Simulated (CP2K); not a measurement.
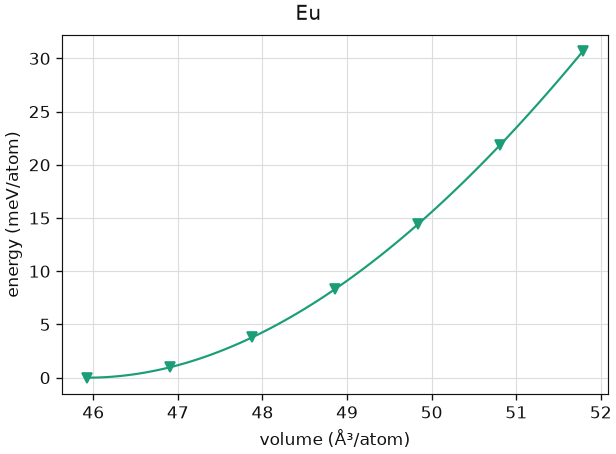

The figure shows the energy against volume for Eu, space group Im-3m (No. 229).

The given structure:
```
Eu
1.0
     3.98891    0.00000    0.00000
    -1.32964    3.76078    0.00000
    -1.32964   -1.88039    3.25693
Eu
1
Direct
  0.00000 0.00000 0.00000
```

How it was computed, with CP2K 2026.2: DFT in Gaussian orbitals with a plane-wave density, collinear spins; energies at scaled volumes of the given cell, shape and fractions fixed, counted from the fit's minimum, third-order Birch-Murnaghan fit. Level: PBE, collinear spin.

- k mesh: 8×8×8
- occupations: Fermi–Dirac
- smearing width: 0.05 eV
- potentials: GTH PBE with UZH DZVP basis
- density cutoff: 6123 eV
- program settings: ngrids 4, basis sets Eu DZVP-MOLOPT-SR-GTH-q17, cutoff ry 450 Ry, rel cutoff ry 60 Ry

From this curve and the settings, what does the calculation give for the pressure at the same points?

The pressure falls from 0.00 GPa at volume 45.93 Å³/atom to −1.54 GPa at 51.79 Å³/atom.

```csv
volume (Å³/atom),pressure (GPa)
45.93,0.00
46.90,-0.32
47.88,-0.61
48.86,-0.87
49.84,-1.12
50.81,-1.34
51.79,-1.54
```

Note: the fit and the printed pressures don't fully agree, or the minimum lies near the end of the range.

Time and hardware: the PBE equation of state behind this took 15 min (wall time) on 4 threads of Arm Neoverse V1. The host was shared with other jobs, which can slow a run.
